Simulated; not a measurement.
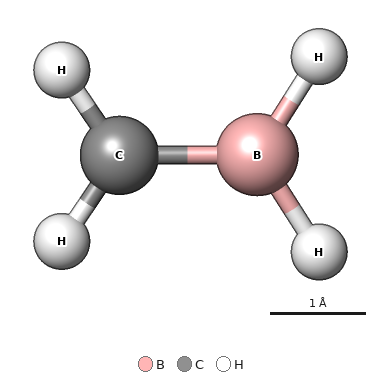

The structure (ball-and-stick view, seen on its broad side).

**Single-point calculation, with input and output: CH4B (charge −1)**

- system: CH4B, charge −1
- method: RKS wB97M-V/def2-TZVPPD

The geometry is a minimum found at another level. The geometry comes from this level: PBE0-D4/def2-TZVPD.

### The program's output
```
Functional definition: wB97M-V
  name "wB97M-V"
  cite "Mardirossian & Head-Gordon, J. Chem. Phys. 144, 214110 (2016) doi:10.1063/1.4952647"
  cite "Becke, J. Chem. Phys. 107, 8554 (1997) doi:10.1063/1.475007"
  cite "Vydrov & Van Voorhis, J. Chem. Phys. 133, 244103 (2010) doi:10.1063/1.3521275"
  # Of w^i u^j: cxij and so on, Table III.
  parameter omega = 0.3/bohr
  parameter cx = 0.15
  parameter cx01 = 1.007
  parameter cx10 = 0.259
  parameter css00 = 0.443
  parameter css04 = -1.437
  parameter css10 = -4.535
  parameter css20 = -3.390
  parameter css43 = 4.278
  parameter cos00 = 1.000
  parameter cos10 = 1.358
  parameter cos20 = 2.924
  parameter cos21 = -8.812
  parameter cos60 = -1.390
  parameter cos61 = 9.142
  parameter b = 6.0
  parameter c = 0.01
  gx(w, u) = 1 - cx + cx01*u + cx10*w
  gss(w, u) = css00 + css04*u^4 + css10*w + css20*w^2 + css43*w^4*u^3
  gos(w, u) = cos00 + cos10*w + (cos20 + cos21*u)*w^2 + (cos60 + cos61*u)*w^6
  exchange = spin_sum(e_x_unif_sr(omega)*gx(b97_w, b97_u_x)) + cx*exact_x_sr(omega) + exact_x_lr(omega)
  correlation = spin_sum(e_c_pw_mod_same_spin*gss(b97_w, b97_u_same))
      + integral(e_c_pw_mod_opposite_spin*gos(b97_w_opposite, b97_u_opposite)) + vv10(b, c)
575 factors; their error is unknown
212 factors; integrals over basis functions are off by at most 3.3e-5 eV
mean field evaluation 1: about -1776.6786 eV, gradient 1.7e1 eV
mean field evaluation 2: about -1777.0621 eV, gradient 1.4e1 eV
mean field evaluation 4: about -1777.5202 eV, gradient 7.8e-1 eV
mean field evaluation 8: about -1777.5168 eV, gradient 4.0e-1 eV
mean field -1777.51703397 eV, -65.3225461539 hartree, gradient 6.2e-5 eV, S^2 0.000000; 0 other end points of the search recorded, 0 dependent functions left out
reference -1777.51708859 eV, -65.3225481612 hartree; 8, 8 occupied and 134, 134 virtual orbitals, 575 factors
Total energy: -1777.51708859 eV, -65.3225481612 hartree
```

This output came from the following input.

### Input file
```yaml
crystal:
  periodic: [false, false, false]
  atoms:
    - {symbol: B, position_ang: [0.021439, -0.708296, 0.048879]}
    - {symbol: C, position_ang: [-0.022359, 0.739027, -0.050903]}
    - {symbol: H, position_ang: [1.031063, -1.351527, -0.217631]}
    - {symbol: H, position_ang: [-0.948671, -1.368500, 0.405436]}
    - {symbol: H, position_ang: [0.827351, 1.352061, -0.366095]}
    - {symbol: H, position_ang: [-0.908833, 1.337245, 0.180324]}
basis:
  gaussian: {orbitals: "def2-TZVPPD.json"}
total_charge: -1
hamiltonian: {xc: {name: wB97M-V}}
```

Run as:
```bash
dft run in.yaml --threads 2 --pin off --events-out ev --progress --plain --max-ram 4352MiB
```

### Summary

```tsv
quantity	value
outcome	converged
total energy	−1777.5171 eV
SCF solution under orbital rotations	stable
hardware	2 threads of Arm Neoverse V2, 23 GiB of memory available, shared host
wall time	3.5 s (CPU time 6.7 s)
peak memory	0.23 GiB
```
